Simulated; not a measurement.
# CsNa6: from a guess to a relaxed structure, part 3 of 4

Where does this trial cell of CsNa6 go when cell and atoms are let free?

DFT PBE, scalar-relativistic, plane waves, PAW. The steps go on from the part before.

## (4) Full relaxation

The end of the coarse run is made exact in the group found at a tolerance of 0.06 Å and reduced to its primitive cell.

input.yaml reads:

```yaml
crystal:
  lattice:
    - [7.6447157945, 0.0, 0.0]
    - [0.0, 7.6447157945, 0.0]
    - [0.0, 0.0, 7.6447157945]
  atoms:
    - { symbol: Cs, position: [0.0, 0.0, 0.0] }
    - { symbol: Na, position: [0.8068319962, 0.5, 0.5] }
    - { symbol: Na, position: [0.1931680038, 0.5, 0.5] }
    - { symbol: Na, position: [0.5, 0.5, 0.8068319962] }
    - { symbol: Na, position: [0.5, 0.5, 0.1931680038] }
    - { symbol: Na, position: [0.5, 0.1931680038, 0.5] }
    - { symbol: Na, position: [0.5, 0.8068319962, 0.5] }
basis:
  ecutwfc: 420
kpoints:
  mp_grid: { grid: [6, 6, 6] }
hamiltonian:
  xc: pbe
scf:
  occupations: { method: gaussian, width: 0.1 }
output:
  forces: true
  stress: true
  eigenvalues: true
relax:
  adjacent_minimum: "off"
  f_tol: 0.01
  max_steps: 80
  cell: { stress_tol: 0.05 }
```

The run is started by

```console
$ dft run input.yaml --threads 1 --pin off --max-ram 2048MiB --backend cpu --events-out ev --progress --plain --runs-dir out
```

Standard output:

```text
Warning: RAYON_NUM_THREADS=1 ignored (pool sized by the plan → 1); use --threads N
Engine: dft, x86_64-unknown-linux-gnu
Pseudopotentials: kind: paw
Pseudopotential: Cs, paw, valence charge 9, recommended cutoff 420 eV (normal), Cs.paw
Pseudopotential: Na, paw, valence charge 9, recommended cutoff 420 eV (normal), Na.paw
Functional definition: PBE
  parameter kappa = 0.804
  parameter beta = 0.06672455060314922
  exchange = pbe_x(kappa = kappa, mu = beta*pi^2/3)
  correlation = pbe_c(beta = beta)
Crystal: 7 atoms, lattice volume = 446.770 Å³
Basis set: ecut = 420 eV, 8733 PW (Γ), exchange–correlation on 108×108×108 points (8 copies of the dense FFT grid, shifted against one another)
Bands: 39, of which v1, the nominal top of the filled ones, is band 32 counted from 1 (31 counted from 0)
Symmetry: 48 space group operations
Space group: Pm-3m (ITA 221), of the structure as read, at distance tolerance 7.6e-5 Å
k-points: 20 of 216
Non-local potential: Cs, projectors of the file, l = 0: 3, l = 1: 2, l = 2: 2, l = 3: 2
Non-local potential: Na, projectors of the file, l = 0: 3, l = 1: 2, l = 2: 1
PAW form: soft (Blöchl's): semilocal exchange-correlation on the pseudo side does not see the compensation charge
PAW one-centre angular grid: Cs, 194 points (default); XC on 64 Gauss nodes
PAW one-centre angular grid: Na, 110 points (default); XC on 64 Gauss nodes
Initial density: superposition of atomic densities (neutral atoms: chi_scale 0, normalization atom), corrected by the library's trained network
Initial wavefunctions: pseudopotential atomic-orbital guess
Functional: x = pbe(κ = 0.804, μ = 0.2195149727645171), c = pbe(β = 0.06672455060314922)
SCF iter   1: F=—  HF=-14587.570478 eV  |F-HF|=—  |Δ(HF+E_count)|=         —  Δρ=1.70e-3  dr2=6.48e-2  ethr=1.77e-3  ⟨swp⟩=8.9  Hψ=3601  notcnv=0
preconditioner: auto → LDOS  [metal: Δε(μ)=0.131 eV  Ē_g=2.485 eV  σ=0.100 eV  W_gap=0.47  n_scr=56 (ndim 8)  ℏωp=4.6 eV  f_vac=0.101  D(μ)=1.83/eV (n_scr^D=6)  β→1.0]
SCF iter   2: F=—  HF=-14587.554549 eV  |F-HF|=—  |Δ(HF+E_count)|=   1.59e-2  Δρ=7.72e-4  dr2=5.84e-3  ethr=1.03e-4  ⟨swp⟩=3.1  Hψ=1559  notcnv=0  defer=10
SCF iter   3: F=—  HF=-14587.553941 eV  |F-HF|=—  |Δ(HF+E_count)|=   6.08e-4  Δρ=2.12e-4  dr2=3.37e-4  ethr=9.27e-6  ⟨swp⟩=2.0  Hψ=1265  notcnv=0  defer=10
SCF iter   4: F=—  HF=-14587.553886 eV  |F-HF|=—  |Δ(HF+E_count)|=   5.41e-5  Δρ=8.59e-5  dr2=3.63e-5  ethr=5.35e-7  ⟨swp⟩=2.0  Hψ=1256  notcnv=0  defer=10
SCF iter   5: F=—  HF=-14587.553958 eV  |F-HF|=—  |Δ(HF+E_count)|=   7.15e-5  Δρ=9.58e-6  dr2=7.62e-7  ethr=5.76e-8  ⟨swp⟩=2.0  Hψ=1292  notcnv=0  defer=9
SCF iter   6: F=-14587.553958 eV  HF=-14587.553958 eV  |F-HF|=4.86e-10  |Δ(HF+E_count)|=   2.17e-7  Δρ=1.45e-6  dr2=2.11e-8  ethr=1.59e-10  ⟨swp⟩=13.6  Hψ=3995  notcnv=0
SCF 1 converged in 6 iterations: F = -14587.553958 eV  dr2 = 2.11e-8
relax step   1: F+E_penalty+E_count = -14587.55395816 eV  Δ(F+E_penalty+E_count) = +0.000e0 eV  max|allowed force component| = 1.761e-2 eV/Å  Δτ_max = 0.0000 Å  P = +0.397 GPa  Ω = 446.770 Å³  (6 SCF iters, dr2 threshold 1.00e-7 eV, accepted)
Crystal: 7 atoms, lattice volume = 453.902 Å³
Basis set: ecut = 420 eV, 8829 PW (Γ), exchange–correlation on 108×108×108 points (8 copies of the dense FFT grid, shifted against one another)
Initial density: handed on by an earlier stage of this run
Initial wavefunctions: those handed on with the density
iter 1 solved again at ethr=2.73e-7 eV; its pass at ethr=3.10e-3 eV (dr2=1.72e-4 eV) is discarded
SCF iter   1: F=—  HF=-14587.570635 eV  |F-HF|=—  |Δ(HF+E_count)|=         —  Δρ=9.85e-5  dr2=1.71e-4  ethr=2.73e-7  ⟨swp⟩=3.3  Hψ=4323  notcnv=0
preconditioner: auto → LDOS  [insulator: Δε(μ)=0.155 eV  Ē_g=2.467 eV  σ=0.100 eV  W_gap=0.53  n_scr=56 (ndim 8)  ℏωp=4.6 eV  f_vac=0.122  D(μ)=1.70/eV (n_scr^D=6)  ε∞_Penn≈4.5  β→1.0]
SCF iter   2: F=—  HF=-14587.570562 eV  |F-HF|=—  |Δ(HF+E_count)|=   7.24e-5  Δρ=5.91e-5  dr2=1.74e-5  ethr=2.72e-7  ⟨swp⟩=2.0  Hψ=1289  notcnv=0
SCF iter   3: F=—  HF=-14587.570558 eV  |F-HF|=—  |Δ(HF+E_count)|=   4.64e-6  Δρ=1.59e-5  dr2=9.47e-7  ethr=2.76e-8  ⟨swp⟩=2.0  Hψ=1407  notcnv=0
SCF iter   4: F=-14587.570557 eV  HF=-14587.570557 eV  |F-HF|=4.34e-8  |Δ(HF+E_count)|=   3.24e-7  Δρ=3.28e-6  dr2=9.36e-8  ethr=6.26e-10  ⟨swp⟩=7.7  Hψ=3503  notcnv=0
SCF 2 converged in 4 iterations: F = -14587.570557 eV  dr2 = 9.36e-8
relax step   2: F+E_penalty+E_count = -14587.57055716 eV  Δ(F+E_penalty+E_count) = -1.660e-2 eV  max|allowed force component| = 1.467e-2 eV/Å  Δτ_max = 0.0029 Å  P = +0.338 GPa  Ω = 453.902 Å³  energy of the carried Pulay correction = -4.131e-5 eV  (4 SCF iters, dr2 threshold 3.94e-7 eV, accepted)
Crystal: 7 atoms, lattice volume = 499.690 Å³
Basis set: ecut = 420 eV, 9771 PW (Γ), exchange–correlation on 108×108×108 points (8 copies of the dense FFT grid, shifted against one another)
iter 1 solved again at ethr=1.09e-5 eV; its pass at ethr=3.10e-3 eV (dr2=6.88e-3 eV) is discarded
SCF iter   1: F=—  HF=-14587.623237 eV  |F-HF|=—  |Δ(HF+E_count)|=         —  Δρ=5.66e-4  dr2=7.03e-3  ethr=1.09e-5  ⟨swp⟩=3.0  Hψ=4287  notcnv=0
preconditioner: auto → none  [metal: Δε(μ)=0.047 eV  Ē_g=2.354 eV  σ=0.100 eV  W_gap=0.26  n_scr=56 (ndim 8)  ℏωp=4.4 eV  f_vac=0.175  D(μ)=1.55/eV (n_scr^D=0)]
SCF iter   2: F=—  HF=-14587.621368 eV  |F-HF|=—  |Δ(HF+E_count)|=   1.87e-3  Δρ=1.73e-4  dr2=3.65e-4  ethr=1.09e-5  ⟨swp⟩=3.0  Hψ=1291  notcnv=0
SCF iter   3: F=—  HF=-14587.621348 eV  |F-HF|=—  |Δ(HF+E_count)|=   2.00e-5  Δρ=1.02e-4  dr2=7.62e-5  ethr=5.79e-7  ⟨swp⟩=2.0  Hψ=854  notcnv=0
SCF iter   4: F=—  HF=-14587.621580 eV  |F-HF|=—  |Δ(HF+E_count)|=   2.32e-4  Δρ=3.84e-5  dr2=1.08e-5  ethr=1.21e-7  ⟨swp⟩=2.0  Hψ=847  notcnv=0
SCF iter   5: F=—  HF=-14587.621591 eV  |F-HF|=—  |Δ(HF+E_count)|=   1.16e-5  Δρ=1.20e-5  dr2=6.86e-7  ethr=1.72e-8  ⟨swp⟩=2.2  Hψ=979  notcnv=0
SCF iter   6: F=-14587.621592 eV  HF=-14587.621592 eV  |F-HF|=1.74e-8  |Δ(HF+E_count)|=   4.78e-7  Δρ=1.07e-6  dr2=1.96e-8  ethr=4.54e-10  ⟨swp⟩=9.4  Hψ=3637  notcnv=0
SCF 3 converged in 6 iterations: F = -14587.621592 eV  dr2 = 1.96e-8
relax step   3: F+E_penalty+E_count = -14587.62159174 eV  Δ(F+E_penalty+E_count) = -5.103e-2 eV  max|allowed force component| = 7.358e-3 eV/Å  Δτ_max = 0.0156 Å  P = +0.032 GPa  Ω = 499.690 Å³  energy of the carried Pulay correction = -2.918e-4 eV  (6 SCF iters, dr2 threshold 2.86e-7 eV, accepted)
Crystal: 7 atoms, lattice volume = 505.238 Å³
Basis set: ecut = 420 eV, 9843 PW (Γ), exchange–correlation on 108×108×108 points (8 copies of the dense FFT grid, shifted against one another)
iter 1 solved again at ethr=1.79e-7 eV; its pass at ethr=3.10e-3 eV (dr2=1.13e-4 eV) is discarded
SCF iter   1: F=—  HF=-14587.621914 eV  |F-HF|=—  |Δ(HF+E_count)|=         —  Δρ=5.04e-5  dr2=2.93e-5  ethr=1.79e-7  ⟨swp⟩=3.8  Hψ=4206  notcnv=0
preconditioner: auto → none  [metal: Δε(μ)=0.057 eV  Ē_g=2.343 eV  σ=0.100 eV  W_gap=0.31  n_scr=56 (ndim 8)  ℏωp=4.4 eV  f_vac=0.176  D(μ)=1.48/eV (n_scr^D=0)]
SCF iter   2: F=—  HF=-14587.622011 eV  |F-HF|=—  |Δ(HF+E_count)|=   9.65e-5  Δρ=2.11e-5  dr2=1.77e-6  ethr=4.66e-8  ⟨swp⟩=2.9  Hψ=1316  notcnv=0
SCF iter   3: F=—  HF=-14587.622141 eV  |F-HF|=—  |Δ(HF+E_count)|=   1.30e-4  Δρ=8.59e-6  dr2=4.19e-7  ethr=2.81e-9  ⟨swp⟩=2.0  Hψ=859  notcnv=0
SCF iter   4: F=—  HF=-14587.622141 eV  |F-HF|=—  |Δ(HF+E_count)|=   5.84e-7  Δρ=2.34e-6  dr2=2.00e-7  ethr=6.64e-10  ⟨swp⟩=2.0  Hψ=860  notcnv=0
SCF iter   5: F=—  HF=-14587.622141 eV  |F-HF|=—  |Δ(HF+E_count)|=   4.38e-8  Δρ=4.70e-7  dr2=3.33e-9  ethr=3.17e-10  ⟨swp⟩=2.0  Hψ=851  notcnv=0
SCF iter   6: F=—  HF=-14587.622141 eV  |F-HF|=—  |Δ(HF+E_count)|=  8.93e-10  Δρ=9.99e-8  dr2=1.13e-10  ethr=5.29e-12  ⟨swp⟩=2.0  Hψ=1277  notcnv=0
SCF iter   7: F=-14587.622141 eV  HF=-14587.622141 eV  |F-HF|=3.64e-12  |Δ(HF+E_count)|=  1.35e-10  Δρ=2.15e-8  dr2=3.85e-12  ethr=1.00e-12  ⟨swp⟩=6.2  Hψ=2843  notcnv=0
SCF 4 converged in 7 iterations: F = -14587.622141 eV  dr2 = 3.85e-12
relax step   4: F+E_penalty+E_count = -14587.62214125 eV  Δ(F+E_penalty+E_count) = -5.495e-4 eV  max|allowed force component| = 1.137e-2 eV/Å  Δτ_max = 0.0072 Å  P = +0.007 GPa  Ω = 505.238 Å³  energy of the carried Pulay correction = -3.205e-4 eV  (7 SCF iters, accepted)
Crystal: 7 atoms, lattice volume = 507.648 Å³
iter 1 solved again at ethr=1.94e-7 eV; its pass at ethr=3.10e-3 eV (dr2=1.22e-4 eV) is discarded
SCF iter   1: F=—  HF=-14587.621922 eV  |F-HF|=—  |Δ(HF+E_count)|=         —  Δρ=5.98e-5  dr2=1.03e-4  ethr=1.94e-7  ⟨swp⟩=3.0  Hψ=3723  notcnv=0
preconditioner: auto → none  [metal: Δε(μ)=0.054 eV  Ē_g=2.335 eV  σ=0.100 eV  W_gap=0.30  n_scr=56 (ndim 8)  ℏωp=4.4 eV  f_vac=0.177  D(μ)=1.51/eV (n_scr^D=0)]
SCF iter   2: F=—  HF=-14587.621909 eV  |F-HF|=—  |Δ(HF+E_count)|=   1.32e-5  Δρ=1.99e-5  dr2=8.12e-6  ethr=1.63e-7  ⟨swp⟩=2.0  Hψ=857  notcnv=0
SCF iter   3: F=—  HF=-14587.622002 eV  |F-HF|=—  |Δ(HF+E_count)|=   9.29e-5  Δρ=1.13e-5  dr2=7.83e-7  ethr=1.29e-8  ⟨swp⟩=2.0  Hψ=847  notcnv=0
SCF iter   4: F=—  HF=-14587.622126 eV  |F-HF|=—  |Δ(HF+E_count)|=   1.24e-4  Δρ=2.99e-6  dr2=6.52e-8  ethr=1.24e-9  ⟨swp⟩=2.0  Hψ=844  notcnv=0
SCF iter   5: F=-14587.622126 eV  HF=-14587.622126 eV  |F-HF|=8.26e-10  |Δ(HF+E_count)|=   2.50e-8  Δρ=4.56e-7  dr2=1.27e-9  ethr=1.28e-11  ⟨swp⟩=7.2  Hψ=3143  notcnv=0
SCF 5 converged in 5 iterations: F = -14587.622126 eV  dr2 = 1.27e-9
relax step   5: F+E_penalty+E_count = -14587.62212569 eV  Δ(F+E_penalty+E_count) = +1.556e-5 eV  max|allowed force component| = 9.208e-3 eV/Å  Δτ_max = 0.0055 Å  P = -0.012 GPa  Ω = 507.648 Å³  energy of the carried Pulay correction = -3.329e-4 eV  (5 SCF iters, dr2 threshold 8.07e-9 eV, accepted)
Initial wavefunctions: pseudopotential atomic-orbital guess (no wavefunctions were taken with the density)
iter 1 solved again at ethr=3.55e-6 eV; its pass at ethr=3.10e-3 eV (dr2=2.24e-3 eV) is discarded
SCF iter   1: F=—  HF=-14587.548268 eV  |F-HF|=—  |Δ(HF+E_count)|=         —  Δρ=4.56e-4  dr2=2.42e-3  ethr=3.55e-6  ⟨swp⟩=3.0  Hψ=5485  notcnv=0
preconditioner: auto → none  [metal: Δε(μ)=0.075 eV  Ē_g=2.349 eV  σ=0.100 eV  W_gap=0.40  n_scr=56 (ndim 8)  ℏωp=4.4 eV  f_vac=0.177  D(μ)=1.28/eV (n_scr^D=0)]
SCF iter   2: F=—  HF=-14587.604629 eV  |F-HF|=—  |Δ(HF+E_count)|=   5.64e-2  Δρ=2.59e-4  dr2=1.46e-3  ethr=3.55e-6  ⟨swp⟩=2.8  Hψ=888  notcnv=0
SCF iter   3: F=—  HF=-14587.609701 eV  |F-HF|=—  |Δ(HF+E_count)|=   5.07e-3  Δρ=1.86e-4  dr2=2.46e-4  ethr=2.32e-6  ⟨swp⟩=2.0  Hψ=843  notcnv=0
SCF iter   4: F=—  HF=-14587.617687 eV  |F-HF|=—  |Δ(HF+E_count)|=   7.99e-3  Δρ=1.22e-4  dr2=1.47e-4  ethr=3.91e-7  ⟨swp⟩=2.1  Hψ=859  notcnv=0
SCF iter   5: F=—  HF=-14587.622162 eV  |F-HF|=—  |Δ(HF+E_count)|=   4.47e-3  Δρ=4.21e-5  dr2=5.46e-5  ethr=2.33e-7  ⟨swp⟩=2.2  Hψ=861  notcnv=0
SCF iter   6: F=—  HF=-14587.622539 eV  |F-HF|=—  |Δ(HF+E_count)|=   3.77e-4  Δρ=5.70e-6  dr2=1.63e-6  ethr=8.67e-8  ⟨swp⟩=2.0  Hψ=856  notcnv=0
SCF iter   7: F=—  HF=-14587.622665 eV  |F-HF|=—  |Δ(HF+E_count)|=   1.26e-4  Δρ=1.91e-6  dr2=1.77e-7  ethr=2.59e-9  ⟨swp⟩=2.1  Hψ=845  notcnv=0
SCF iter   8: F=—  HF=-14587.622665 eV  |F-HF|=—  |Δ(HF+E_count)|=   2.52e-8  Δρ=3.69e-7  dr2=8.39e-10  ethr=2.82e-10  ⟨swp⟩=2.0  Hψ=856  notcnv=0
SCF iter   9: F=—  HF=-14587.622665 eV  |F-HF|=—  |Δ(HF+E_count)|=  2.09e-10  Δρ=9.19e-8  dr2=2.82e-10  ethr=1.33e-12  ⟨swp⟩=2.9  Hψ=1461  notcnv=0
SCF iter  10: F=-14587.622665 eV  HF=-14587.622665 eV  |F-HF|=0.00e0  |Δ(HF+E_count)|=  1.82e-12  Δρ=3.24e-8  dr2=5.37e-11  ethr=1.00e-12  ⟨swp⟩=6.6  Hψ=3571  notcnv=0
SCF 6 converged in 10 iterations: F = -14587.622665 eV  dr2 = 5.37e-11
relax step   6: F+E_penalty+E_count = -14587.62266491 eV  Δ(F+E_penalty+E_count) = -5.392e-4 eV  max|allowed force component| = 9.210e-3 eV/Å  Δτ_max = 0.0000 Å  P = -0.007 GPa  Ω = 507.648 Å³  stress off target by 7.49e-3 GPa  SCF on the basis re-selected at this cell (its energy is not comparable with the rows above)  (10 SCF iters)
basis re-selected at this cell: Δ(F+E_penalty+E_count) = -5.392e-4 eV, ΔP = +0.005 GPa vs the last step (what re-selecting the basis moved, of the pressure what is left beyond the Pulay correction that the steps carried, after the strain that the cell walked since its last selection, with what the two solves' SCF thresholds leave and, on support functions, any second-order correction that the steps lacked; it is no measure of the basis error at this ecutwfc). This SCF's stress stands 7.49e-3 GPa from its target on what of the cell is left free (relax.cell.stress_tol is 5.00e-2 GPa) and its largest allowed force component is 9.21e-3 eV/Å (relax.f_tol is 1.00e-2 eV/Å): within both
SCF converged after 10 iterations
Free energy (F): -14587.622665 eV
Harris-Foulkes:  -14587.622665 eV  (|F-HF|=0.00e0)
Internal energy: -14587.615159 eV  (E = F + TS)
E sigma→0 (E₀):  -14587.618912 eV
Entropy (-TS):   -0.007506 eV (-1.072 meV/atom)
Fermi energy:    0.416086 eV
--- Per-component energies (eV) ---
  E_band       = -1640.589554
  E_kinetic    = 860.443873
  E_local      = -11198.211928  (includes V_loc(G=0)·N_el)
  E_nonlocal   = 720.897073
  E_hartree    = 4327.265449
  E_xc         = -401.070857
  E_vxc        = -417.677458  (∫ρ·V_xc dr)
  E_paw        = -6645.771538  (= ΣΔE_a)
  E_vpaw       = -260.571377  (= ΣTr[D̂ρ^β])
  E_aug_tail   = -0.000174  (compensation charges beyond the density's cutoff)
  E_ewald      = -2251.167056
  E_smearing   = -0.007506  (= −TS)
  E_closure    = -0.000000  (closes the sum)
  Σ components = -14587.622665   (vs F -14587.622665, Δ=0.00e0)
--- Forces (eV/Å), atoms counted from 1 ---
  atom   1  Cs    -0.00000000     0.00000000     0.00000000
  atom   2  Na    -0.00920958     0.00000000     0.00000000
  atom   3  Na     0.00920958    -0.00000000    -0.00000000
  atom   4  Na     0.00000000    -0.00000000    -0.00920958
  atom   5  Na    -0.00000000     0.00000000     0.00920958
  atom   6  Na     0.00000000     0.00920958    -0.00000000
  atom   7  Na    -0.00000000    -0.00920958     0.00000000
  max |Σ_I F_I| component: 1.05e-17 eV/Å
--- Stress (GPa, compression-positive) ---
       -0.007491       0.000000      -0.000000
        0.000000      -0.007491      -0.000000
       -0.000000      -0.000000      -0.007491
  P = ⅓ Tr σ = -0.0075 GPa (-0.075 kbar)
--- Band table (eV; the first three rows and the last of 20) ---
  k-point 0: bands = ["-52.8593", "-52.8563", "-52.8563", "-52.8538", "-52.8538", "-52.8538", "-24.8355", "-24.7992", "-24.7992", "-24.7877", "-24.7877", "-24.7877", "-24.7847", "-24.7847", "-24.7847", "-24.7765", "-24.7765", "-24.7765", "-24.7611", "-24.7611", "-24.7611", "-24.7524", "-24.7524", "-24.7524", "-23.6811", "-10.4480", "-10.4480", "-10.4480", "-1.9872", "0.5809", "0.5809", "0.6013", "0.6013", "0.6013", "0.6668", "2.4662", "2.4662", "2.4662", "2.9463"]
  k-point 1: bands = ["-52.8592", "-52.8565", "-52.8563", "-52.8538", "-52.8538", "-52.8537", "-24.8342", "-24.8041", "-24.7992", "-24.7878", "-24.7878", "-24.7851", "-24.7851", "-24.7847", "-24.7835", "-24.7765", "-24.7756", "-24.7756", "-24.7617", "-24.7617", "-24.7611", "-24.7530", "-24.7522", "-24.7522", "-23.6811", "-10.4482", "-10.4480", "-10.4480", "-1.9348", "-0.0734", "0.6253", "0.6362", "0.6362", "0.6994", "1.4041", "2.2088", "2.2088", "2.4183", "2.5218"]
  k-point 2: bands = ["-52.8589", "-52.8570", "-52.8563", "-52.8538", "-52.8538", "-52.8535", "-24.8306", "-24.8118", "-24.7992", "-24.7879", "-24.7879", "-24.7857", "-24.7857", "-24.7847", "-24.7781", "-24.7765", "-24.7740", "-24.7740", "-24.7629", "-24.7629", "-24.7611", "-24.7543", "-24.7518", "-24.7518", "-23.6811", "-10.4485", "-10.4480", "-10.4480", "-1.8003", "-0.5885", "0.7197", "0.7197", "0.7359", "0.8671", "1.8777", "1.8777", "1.9607", "2.0071", "2.3346"]
  k-point 19: bands = ["-52.8573", "-52.8573", "-52.8573", "-52.8558", "-52.8528", "-52.8528", "-24.8155", "-24.8155", "-24.8155", "-24.7906", "-24.7906", "-24.7906", "-24.7840", "-24.7706", "-24.7706", "-24.7706", "-24.7706", "-24.7706", "-24.7706", "-24.7669", "-24.7669", "-24.7669", "-24.7472", "-24.7472", "-23.6811", "-10.4485", "-10.4485", "-10.4485", "-1.1564", "-0.3692", "-0.3692", "-0.3692", "0.8455", "0.8455", "0.8455", "1.3676", "3.3947", "3.3947", "3.3947"]
--- Relaxed structure (5 steps of the walk, 5 accepted, 1 SCFs on fresh bases) ---
  F+E_penalty+E_count = -14587.62266491 eV   max|allowed force component| = 9.210e-3 eV/Å   (the final SCF, on the basis selected at the relaxed cell)
  cell:  # Å, volume = 507.6478 Å³
    - [7.977268008436996, 1.749386366151739e-33, 1.2197556314452495e-33]
    - [-1.7654357823549663e-34, 7.977268008436996, 4.49383653690355e-34]
    - [1.2839532962581573e-33, 4.49383653690355e-34, 7.977268008436996]
  atoms:
    - { symbol: Cs, position: [-1.9450112685958855e-19, -2.350221949553368e-19, 2.4312640857448632e-20] }
    - { symbol: Na, position: [0.8041813773362431, 0.49999999999999994, 0.49999999999999994] }
    - { symbol: Na, position: [0.19581862266375683, 0.49999999999999994, 0.49999999999999994] }
    - { symbol: Na, position: [0.49999999999999994, 0.49999999999999994, 0.8041813773362431] }
    - { symbol: Na, position: [0.49999999999999994, 0.49999999999999994, 0.19581862266375683] }
    - { symbol: Na, position: [0.49999999999999994, 0.19581862266375683, 0.49999999999999994] }
    - { symbol: Na, position: [0.49999999999999994, 0.8041813773362431, 0.49999999999999994] }
```

It took 62 s on 1 thread of Intel Xeon 6975P-C (Granite Rapids), shared host; peak memory 0.79 GiB.

Step by step:

| step | E - E(step 1) (eV/cell) | largest force component (eV/Å) | pressure (GPa) | volume (Å³) |
| --- | --- | --- | --- | --- |
| 1 | 0.0000 | 0.0176 | 0.40 | 446.77 |
| 2 | -0.0166 | 0.0147 | 0.34 | 453.90 |
| 3 | -0.0676 | 0.0074 | 0.03 | 499.69 |
| 4 | -0.0682 | 0.0114 | 0.01 | 505.24 |
| 5 | -0.0682 | 0.0092 | -0.01 | 507.65 |
| 6 | -0.0687 | 0.0092 | -0.01 | 507.65 |

Step 1 is the start. Step 6 repeats the geometry before it on a plane-wave basis chosen anew for that cell, so its energy need not be comparable with the rows above.

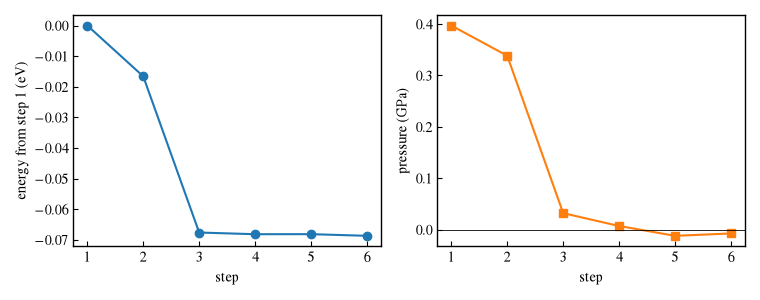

Energy and pressure along the relaxation.

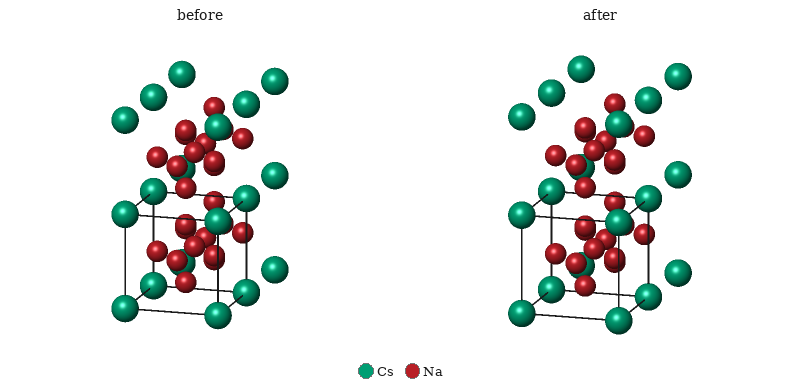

The structure before (left) and after (right) the relaxation, drawn at the same scale.

|  | before | after | change |
| --- | --- | --- | --- |
| a (Å) | 7.645 | 7.977 | +4.4 % |
| b (Å) | 7.645 | 7.977 | +4.4 % |
| c (Å) | 7.645 | 7.977 | +4.4 % |
| volume (Å³/atom) | 63.82 | 72.52 | +13.6 % |
| shortest distance (Å) | 2.953 | 3.124 | +5.8 % |
| space group (0.01 Å) | Pm-3m | Pm-3m | same |

The run keeps the 48 symmetry operations of the start, so it could not have lowered the symmetry.

[end of part 3 of 4]
